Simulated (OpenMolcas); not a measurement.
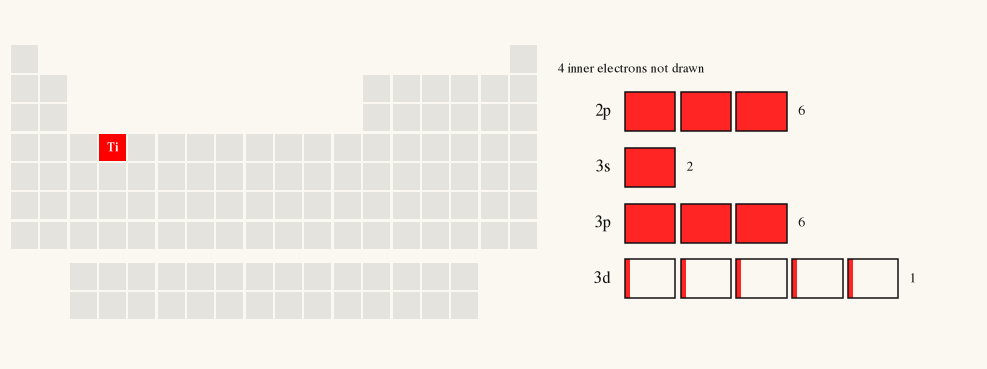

Figure 1. Left, the place of titanium in the periodic table; right, the outer shells of the leading configuration of the lowest level: a box for each of the 2l + 1 orbitals, shaded by the share of the shell that is filled, with the electron count at the right.

## Ti³⁺: multiconfigurational calculation

System: Ti³⁺, among 5 point charges of −2 e at 1.95 Å, square pyramid (C4v), axial distortion 1.19, whose field is part of the energies.
Method: state-averaged CASSCF, active space 1 electron in the shell 3d, basis ANO-RCC-VDZP, DKH2 scalar Hamiltonian, spin-orbit coupling by RASSI with atomic mean-field integrals (OpenMolcas).

### Input
```
&GATEWAY
Coord
1

Ti 0.0 0.0 0.0
Basis=ANO-RCC-VDZP
Group=NoSym
NoMove
AngMom=0.0 0.0 0.0
AMFI
XField
5 Angstrom 0
1.950000 0.000000 0.000000 -2.000000
0.000000 1.950000 0.000000 -2.000000
-1.950000 0.000000 0.000000 -2.000000
0.000000 -1.950000 0.000000 -2.000000
0.000000 0.000000 2.320500 -2.000000
&SEWARD
&RASSCF
FileOrb=start.orb
Symmetry=1
Spin=2
nActEl=1 0 0
Inactive=9
Ras2=5
CIRoot=5 5 1
SDav=5
CIMx=300
Iter=120 100
PrWF=0.3
OrbListing=Nothing
MaxOrb=0
>>> COPY $Project.JobIph JOB001
&RASSI
NrOfJobIphs=1 5
1 2 3 4 5
IphNames
JOB001
EJob
SpinOrbit
DIPRint=1.0
SOCoupling=1000.0
Subsets=2
Property=9
'ANGMOM' 1 'ANGMOM' 2 'ANGMOM' 3 'MLTPL  1' 1 'MLTPL  1' 2 'MLTPL  1' 3
'AMFI' 1 'AMFI' 2 'AMFI' 3
SOProperty=3
'ANGMOM' 1 'ANGMOM' 2 'ANGMOM' 3
```

The file start.orb holds starting orbitals from an earlier step. A driver script formed the levels outside the program, from RASSI's spin-orbit matrix and the active-space energies, averaged over the components of each term or state.

Hardware: 1 thread of Arm Neoverse V1, 24 GiB of memory available, shared host.

Launched with:
```bash
OMP_NUM_THREADS=1 MOLCAS_MEM=1689 MOLCAS_PROJECT=a pymolcas a.inp > a.log  # once for each step of the input, in one work folder
```

### The program's output (extracts)
```
--- SEWARD ---
Basis set label: TI.ANO-RCC...5S4P2D1F.

      Electronic valence basis set:
      ------------------
      Associated Effective Charge  22.000000 au
      Associated Actual Charge     22.000000 au
      Nuclear Model: Point charge

      Shell  nPrim  nBasis  Cartesian Spherical Contaminant
         s      21       5        X
         p      15       4        X
         d      10       2                 X
         f       6       1                 X
                  Relativistic Douglas-Kroll-Hess integrals:
                    - DKH order of Hamiltonian: 2
                    - DKH order of Properties : 0
                  Atomic mean-field integrals
--- RASSCF ---
Wave function specifications:
      -----------------------------

      Number of closed shell electrons          18
      Number of electrons in active shells       1
      Max number of holes in RAS1 space          0
      Max nr of electrons in RAS3 space          0
      Number of inactive orbitals                9
      Number of active orbitals                  5
      Number of secondary orbitals              20
      Spin quantum number                      0.5
      State symmetry                             1
Orbital specifications:
      -----------------------

      Symmetry species                           1
                                                 a
      Frozen orbitals                            0
      Inactive orbitals                          9
      Active orbitals                            5
      RAS1 orbitals                              0
      RAS2 orbitals                              5
      RAS3 orbitals                              0
      Secondary orbitals                        20
      Deleted orbitals                           0
      Number of basis functions                 34
      Number of CSFs                             5
      Number of root(s) required                 5
      Iter CI   SX   CI       RASSCF       Energy    max ROT     max BLB   max BLB  Level Ln srch  Step   QN
          iter iter root      energy       change     param      element    value   shift minimum  type update
 Nr of preliminary CI iterations:   1
        1   1    9    0  -858.88836334    0.00E+00   2.17E-01*   8  21 1 -2.53E-01*  0.42   0.00    SX    NO
        2   1    9    0  -858.98102187   -9.27E-02*  1.29E-01*   9  22 1  4.96E-02*  0.47   0.00    SX    NO
        3   1    9    0  -858.98642274   -5.40E-03* -5.60E-02    8  18 1  8.78E-03*  0.43   0.00    SX    NO
        4   1    8    0  -858.98732409   -9.01E-04* -3.02E-02    8  18 1  3.29E-03*  0.42   0.00    SX    NO
        5   1    7    0  -858.98758082   -2.57E-04* -3.90E-02    8  21 1 -1.68E-03*  0.41   2.46    LS   YES
        6   1    7    0  -858.98772006   -1.39E-04*  8.43E-03    9  22 1 -2.86E-03*  0.40   1.14    QN   YES
        7   1    7    0  -858.98773642   -1.64E-05*  3.75E-03    9  22 1 -1.08E-03*  0.39   1.45    LS   YES
        8   1    7    0  -858.98773817   -1.75E-06* -1.44E-03    9  12 1 -4.33E-04*  0.39   1.01    QN   YES
        9   1    6    0  -858.98773863   -4.63E-07* -1.90E-04    9  12 1 -1.27E-04*  0.39   1.16    QN   YES
       10   1    5    0  -858.98773865   -1.58E-08*  1.65E-05    9  12 1 -2.67E-05   0.39   1.11    QN   YES
       11   1    4    0  -858.98773865   -6.02E-10   8.91E-06    9  12 1 -5.65E-06   0.39   1.20    QN   YES
      Convergence after 11 iterations
       12   1    4    0  -858.98773865   -3.75E-11   8.91E-06    9  19 1 -1.36E-06   0.39   1.20    QN   YES
      Natural orbitals and occupation numbers for root  1
      sym 1:  -0.000000  -0.000000   1.000000   0.000000   0.000000
      Natural orbitals and occupation numbers for root  2
      sym 1:   0.000000   1.000000   0.000000  -0.000000   0.000000
      Natural orbitals and occupation numbers for root  3
      sym 1:  -0.000000   0.000000   1.000000   0.000000   0.000000
::    RASSCF root number  1 Total energy:   -859.04102104
::    RASSCF root number  2 Total energy:   -859.00232294
::    RASSCF root number  3 Total energy:   -859.00232294
::    RASSCF root number  4 Total energy:   -858.96397727
::    RASSCF root number  5 Total energy:   -858.92904906
--- RASSI ---
SPIN-FREE ENERGIES:
  (Shifted by EMIN (a.u.) =       -859.0410210400)

 SF State       Relative EMIN(au)   Rel lowest level(eV)    D:o, cm**(-1)      L_eff

     1             0.0000000000        0.0000000000              0.0000         1.6
     2             0.0386980979        1.0530288889           8493.2508         1.8
     3             0.0386980979        1.0530288889           8493.2508         1.8
     4             0.0770437734        2.0964678761          16909.1538         2.0
     5             0.1119719786        3.0469127571          24575.0087         2.0
     Dipole printing threshold changed to   1.00000000E+00

++ Dipole transition strengths (spin-free states):
   -----------------------------------------------
     for osc. strength at least  1.00000000E+00

  ( Max oscillator strength is only    8.6947700564195284E-004 )
--
Eigenvalues of complex Hamiltonian:
   -----------------------------------
  (Shifted by EMIN (a.u.) =       -859.0410210400)

 SO State       Relative EMIN(au)   Rel lowest level(eV)    D:o, cm**(-1)     J-value

     1            -0.0000107865        0.0000000000              0.0000         1.7
     2            -0.0000107865        0.0000000000              0.0000         1.7
     3             0.0383740006        1.0445032681           8424.4870         1.7
     4             0.0383740006        1.0445032681           8424.4870         1.7
     5             0.0390239950        1.0621905148           8567.1443         1.7
     6             0.0390239950        1.0621905148           8567.1443         1.7
     7             0.0770353267        2.0965315448          16909.6673         1.2
     8             0.0770353267        2.0965315448          16909.6673         1.2
     9             0.1119894119        3.0476806575          24581.2023         1.2
    10             0.1119894119        3.0476806575          24581.2023         1.2
Weights of the five most important spin-orbit-free states for each spin-orbit state.

 SO State  Total energy (au)           Spin-free states, spin, and weights
 -------------------------------------------------------------------------------------------------------
    1        -0.000011       1 0.5  0.9997    3 0.5  0.0001    2 0.5  0.0001    5 0.5  0.0000    4 0.5  0.0000
    2        -0.000011       1 0.5  0.9997    3 0.5  0.0001    2 0.5  0.0001    5 0.5  0.0000    4 0.5  0.0000
    3         0.038374       2 0.5  0.4999    3 0.5  0.4999    1 0.5  0.0003    4 0.5  0.0000    5 0.5  0.0000
    4         0.038374       2 0.5  0.4999    3 0.5  0.4999    1 0.5  0.0003    4 0.5  0.0000    5 0.5  0.0000
    5         0.039024       3 0.5  0.4999    2 0.5  0.4999    4 0.5  0.0002    5 0.5  0.0000    1 0.5  0.0000
    6         0.039024       3 0.5  0.4999    2 0.5  0.4999    4 0.5  0.0002    5 0.5  0.0000    1 0.5  0.0000
    7         0.077035       4 0.5  0.9994    5 0.5  0.0004    2 0.5  0.0001    3 0.5  0.0001    1 0.5  0.0000
    8         0.077035       4 0.5  0.9994    5 0.5  0.0004    2 0.5  0.0001    3 0.5  0.0001    1 0.5  0.0000
    9         0.111989       5 0.5  0.9996    4 0.5  0.0004    3 0.5  0.0000    2 0.5  0.0000    1 0.5  0.0000
   10         0.111989       5 0.5  0.9996    4 0.5  0.0004    3 0.5  0.0000    2 0.5  0.0000    1 0.5  0.0000
 -------------------------------------------------------------------------------------------------------
```

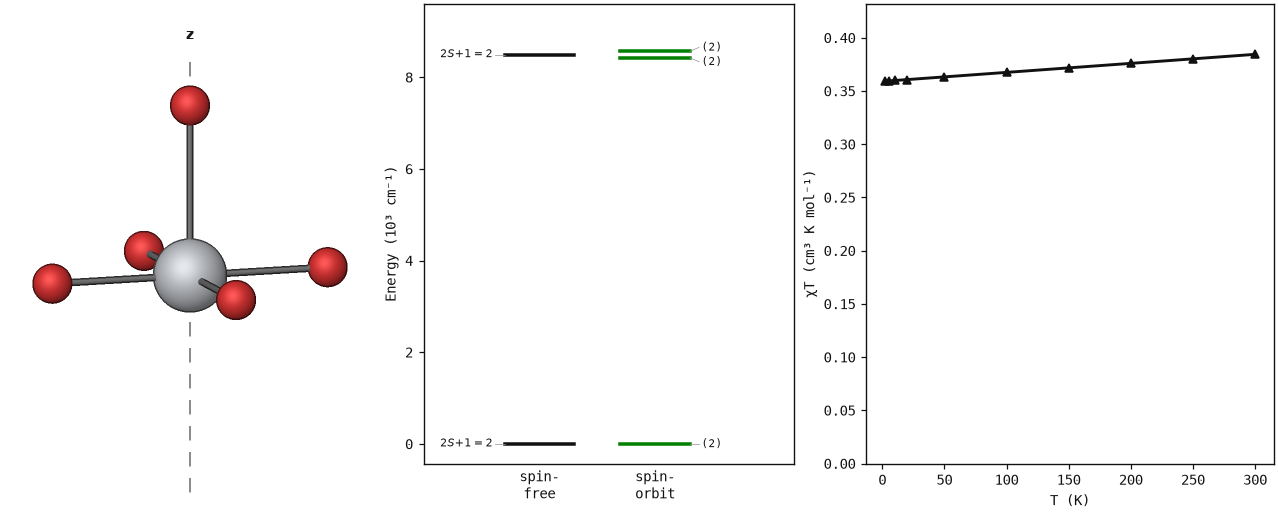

Figure 2. Ti³⁺ (3d) among 5 point charges of −2 e at 1.95 Å, arranged as: square pyramid (C4v), axial distortion 1.19, with its levels and susceptibility. Labels give the representation in O, Td, D4 or D3 as the site allows (double group for half-integer spin) where it could be assigned and, in brackets, the degeneracy; spin-free states, where drawn, share the zero of the spin-orbit levels. Powder susceptibility by Van Vleck's formula. The ground level is a Kramers doublet, 100 % from states of spin multiplicity 2. Its principal g values are 1.93, 1.93 and 2.00, isotropic. The next level lies at 8,420 cm⁻¹. χT is 0.359 cm³ K mol⁻¹ at 2 K and 0.384 at 300 K, an effective moment of 1.75 μB.

### Key numbers

- outcome: converged
- energy of the lowest spin-free term: −859.04102 hartree
- energy of the lowest spin-orbit level: −859.04103 hartree
- largest spread among components of a term: 0.0 cm⁻¹
- wall time: 1.7 s

### Notes

Limits: point charges lack covalency, field too small at true ligand charges.
